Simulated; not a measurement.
# Band structures of TlCl and TlBr

TlCl and TlBr in one structure type (Pm3̄m), both calculated with the PBE functional and spin–orbit coupling. They differ in one element alone, Cl and Br, which stand in one column of the periodic table. Each panel has its zero at its own valence-band top.

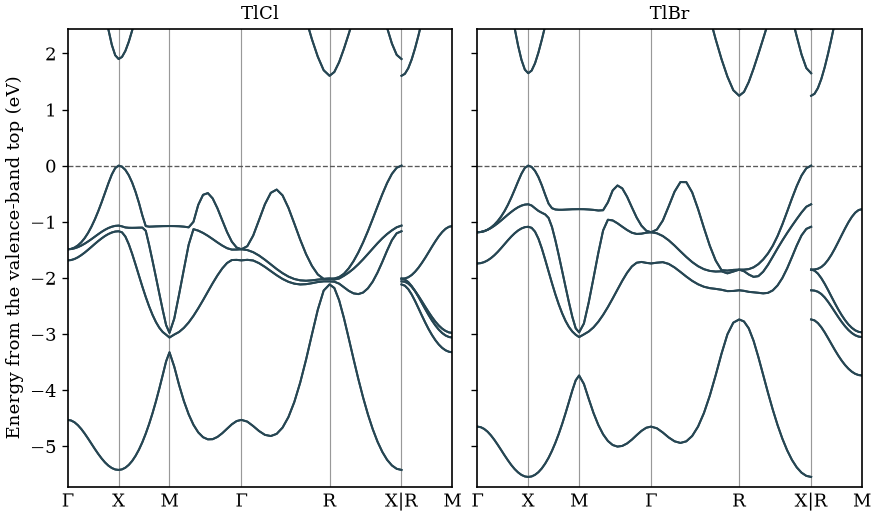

| compound | a (Å) | gap on the path (eV) | kind | valence top | conduction bottom |
| --- | --- | --- | --- | --- | --- |
| TlCl | 3.83 | 1.60 | indirect | X | R |
| TlBr | 3.98 | 1.25 | indirect | X | R |

From TlCl to TlBr the gap falls, from 1.60 to 1.25 eV. Both gaps are indirect on this path. Spin–orbit coupling is included.

Run times and hardware (SCF, bands and DOS, PBE, spin-orbit, 2 atoms, k-mesh 8×8×8, cutoff 420 eV, dense mesh 12×12×12), on shared hosts:

| formula | hardware | wall time |
| --- | --- | --- |
| TlCl | 2 threads of Arm Neoverse V1 | 39 s |
| TlBr | 2 threads of Arm Neoverse V2 | 37 s |
